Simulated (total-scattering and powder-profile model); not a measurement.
# Li: how vibrations blur the distances

Lithium in the cubic space group Im3̄m; a = 3.509 Å. G(r) was computed for neutrons from the same positions with three strengths of thermal motion, and cut at Q = 25 Å⁻¹.

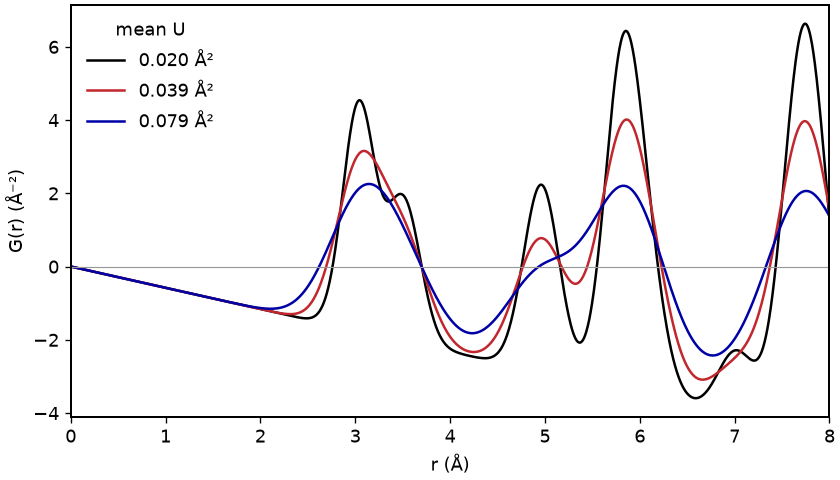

The highest peak shown, at 7.74 Å, sinks from 6.6 to 2.1 Å⁻² as the mean square displacement of the atoms (along one direction) goes from 0.020 to 0.079 Å². A pair's distance spreads by the displacements of both atoms, so its peak has the variance Uᵢ + Uⱼ; the number of pairs, and with it the area, stays. The model lets near neighbours move partly together, which keeps the first peaks sharper than the far ones.
